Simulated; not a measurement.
# CrI2 monolayer: which magnetic order is lowest, part 2 of 2

Does CrI2 monolayer prefer parallel or opposed moments?

Plane-wave spin-polarised DFT; first run at PBEsol with U = 3.5 eV on Cr d; each input names its own settings.

So far. Step 2 (Start 1: ferro +): The run ends ferromagnetic, with moments up to 3.87 μB.

## (2) Start 1: ferro + (continued)

Level of this step: PBEsol with U = 3.5 eV on Cr d; plane-wave spin-polarised DFT, collinear, PAW, self-consistent single point; PAW set soft_1.

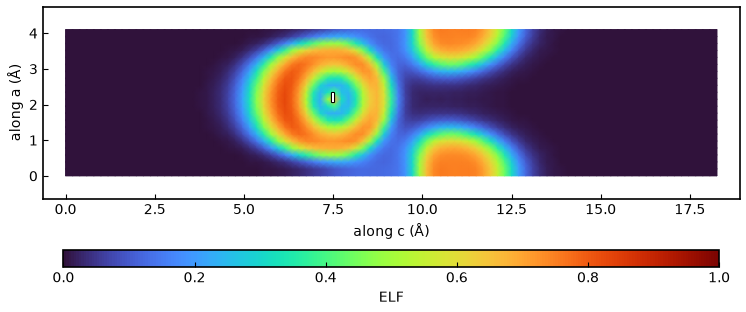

ELF in the ca plane at fractional y = 0.000, with atoms of I within 0.2 Å of it. It is the smooth field of the valence electrons, not physical close to the nuclei. The map starts off the cell's origin, so that atoms lie inside it.

## (3) Order 2, typed as antiferro q=(0,1/2,0) +−

Wavevectors q are in fractions of the reciprocal vectors of the first cell as typed.

Now an order with opposed moments, at the same cutoff and smearing.

To compare like with like, the orbital state of the lowest run so far is carried over.

The cell is doubled to 6 atoms to hold this order.

input.yaml

```yaml
crystal:
  lattice:
    - [4.101192, 0.0, 0.0]
    - [-4.101192, 7.103472, 0.0]
    - [0.0, 0.0, 18.25888]
  atoms:
    - { symbol: Cr, position: [0.666667, 0.1666665, 0.500291], spin: 3.0 }
    - { symbol: Cr, position: [0.666667, 0.6666665, 0.500291], spin: -3.0 }
    - { symbol: I, position: [0.0, 0.0, 0.410759] }
    - { symbol: I, position: [0.0, 0.5, 0.410759] }
    - { symbol: I, position: [0.333333, 0.3333335, 0.589241] }
    - { symbol: I, position: [0.333333, 0.8333335, 0.589241] }
magnetization:
  spin_polarized: true
kpoints:
  mp_grid: { grid: [6, 3, 1] }
hamiltonian:
  xc: pbesol
  hubbard:
    occupation_matrices:
      a0_more:
        matrix:
          - [0.9944, 0.0, -0.0002, -0.0011, 0.0]
          - [0.0, 0.6439, 0.0, 0.0, 0.2324]
          - [-0.0002, 0.0, 0.9822, 0.0108, 0.0]
          - [-0.0011, 0.0, 0.0108, 0.9859, 0.0]
          - [0.0, 0.2324, 0.0, 0.0, 0.84]
      a0_less:
        matrix:
          - [0.0266, 0.0, -0.0003, -0.0003, 0.0]
          - [0.0, 0.0927, 0.0, 0.0, -0.047]
          - [-0.0003, 0.0, 0.0783, -0.037, 0.0]
          - [-0.0003, 0.0, -0.037, 0.0547, 0.0]
          - [0.0, -0.047, 0.0, 0.0, 0.0609]
    sites:
      - { site: 0, l: d, u_eff: 3.5, starting_ns: [{ spin: up, occupation_matrix: a0_more }, { spin: down, occupation_matrix: a0_less }] }
      - { site: 1, l: d, u_eff: 3.5, starting_ns: [{ spin: up, occupation_matrix: a0_less }, { spin: down, occupation_matrix: a0_more }] }
    projectors: ortho-atomic
  pseudopotentials: { kind: paw, paw: { folder: soft_1 }, xc_functional: pbe }
scf:
  occupations: { method: fermi_dirac, width: 0.05 }
  lower_state_search: "off"
checkpoint:
  write: ground.run
  compress: false
  write_wavefunctions: false
  write_every: 100000
```

On the command line:

```bash
$ dft run input.yaml --threads 4 --pin off --max-ram 8192MiB --backend cpu --events-out ev --progress --plain --runs-dir out
```

Numbers of over 12 decimals in the logs are rounded to 6 here.

The program printed:

```text
[...]
Crystal: 6 atoms, lattice volume = 531.931 Å³
Basis set: ecut = 420 eV, 10391 PW (Γ)
Bands: 62, of which v1, the nominal top of the filled ones, is band 48 counted from 1 (47 counted from 0)
Symmetry: 2 space group operations
[...]
k-points: 8 of 18 (time reversal used)
[...]
Starting moments: Σ|m| = 6 μB on 2 of 6 sites
Starting magnetic order: antiferromagnet; a translation exchanges its spin sublattices: spin-degenerate at every k-point
[...]
SCF iter   1: F=—  HF=-36426.818441 eV  |F-HF|=—  |Δ(HF+E_count)|=         —  Δρ=2.08e-2 (↑2.08e-2 ↓2.08e-2)  dr2=6.99e0  dr2_m=7.66e-1  M=0.000 μB ∫|m|=7.997 μB  β_m=1.00  ethr=3.10e-3  ⟨swp⟩=8.4  Hψ=2265  notcnv=0  defer=22
[...]
SCF iter  13: F=-36426.430891 eV  HF=-36426.430891 eV  |F-HF|=4.22e-10  |Δ(HF+E_count)|=   1.85e-8  Δρ=4.05e-7 (↑4.05e-7 ↓4.05e-7)  dr2=2.39e-9  dr2_m=3.48e-10  M=0.000 μB ∫|m|=9.000 μB  ethr=1.04e-10  ⟨swp⟩=2.1  Hψ=913  notcnv=0
SCF 1 converged in 13 iterations: F = -36426.430891 eV  dr2 = 2.39e-9
[...]
SCF converged after 13 iterations
Magnetization: 0.0000 μB (48.0000 up, 48.0000 down)
Absolute magnetization: 8.9870 μB (∫|ρ↑−ρ↓|, with the PAW one-centre terms)
[...]
Per-site moments (μB) at R_I (Å): [(3.834697, 1.184412), (-3.834697, 1.184412), (-0.094219, 1.186897), (0.094219, 1.186897), (-0.093096, 1.184412), (0.093096, 1.184412)]
Free energy (F): -36426.430891 eV
[...]
Internal energy: -36426.424241 eV  (E = F + TS)
E sigma→0 (E₀):  -36426.427566 eV
Entropy (-TS):   -0.006651 eV (-1.108 meV/atom)
Fermi energy:    -0.445576 eV
[...]
--- Specified on-site occupations, and those of the state reported ---
  electrons in the specified blocks: 9.5192 specified, 9.4987 found
  site 0 (l=d) ↑: largest change of an orbital's occupation 0.0331; electrons 4.4464 specified, 4.4264 found; spectral distance 0.0281
  site 1 (l=d) ↓: largest change of an orbital's occupation 0.0331; electrons 4.4464 specified, 4.4264 found; spectral distance 0.0281
[...]
Occupation matrices written to <dir>
```

It took 5.5 s on 4 threads of Intel Xeon Platinum 8488C (Sapphire Rapids), shared host; peak memory 1.2 GiB.

Site moment by atom:

```
atom  site moment (μB)
 Cr1              3.83
 Cr2             -3.83
  I3             -0.09
  I4              0.09
  I5             -0.09
  I6              0.09
```

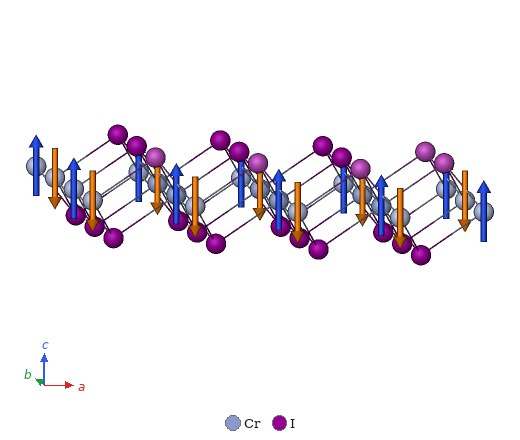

Site moment as arrows, the longest 3.83 μB. Up and down stand for the sign. Arrows give size and sign along the axis of quantisation, drawn up and down the page. The two directions have two colours. 3×1×1 cells are drawn. Some periodic images of atoms are drawn too.

The run ends antiferromagnetic, with moments up to 3.83 μB, 7.85 meV an atom above the first run in free energy.

## (4) Energies of the orders

Lowest of the starts tried; no proof of the ground state. Ranking, by row:

```
             typed order        final state  order kept  energy over the lowest (meV an atom)  energy (meV a magnetic atom)  largest moment (μB)  net moment (μB a cell)  atoms
                 ferro +      ferromagnetic         yes                                     0                             0                3.867                       4      3
antiferro q=(0,1/2,0) +-  antiferromagnetic         yes                                  7.85                         23.55                3.835                       0      6
```

## (5) Outcome

```json
{
  "lowest state found": "ferromagnetic (typed ferro +)",
  "largest site moment in that state": "3.87 μB",
  "net moment a cell in that state": "4 μB",
  "next state": "antiferromagnetic, 23.5 meV a magnetic atom higher"
}
```

Of the runs that finished, the ferromagnetic state from the start «ferro +» lies lowest, with moments up to 3.87 μB, 24 meV a magnetic atom below the next, an antiferromagnetic state. The moments on Cr change by no more than 1 % between the orders, so they keep their size.

**Limits.** Only the starts of this study were tried; further patterns, canted and longer-period orders are not in the ranking.

[Logs and program files are shortened in this print: banners, set-up blocks, solver, clock and traceback lines can be left out without a mark of their own.]

[Logs are printed without paths, hosts, clocks, repeated set-up lines and the standing remarks that a program may print on its own settings, such as how far it seeks lower states.]

[Hosts, paths, dates, database ids (printed as entryN), source tags and the programs' standing remarks are cut or masked in the printed files.]

[Where a cell is said to come from a database of computed structures, the database is the Materials Project.]
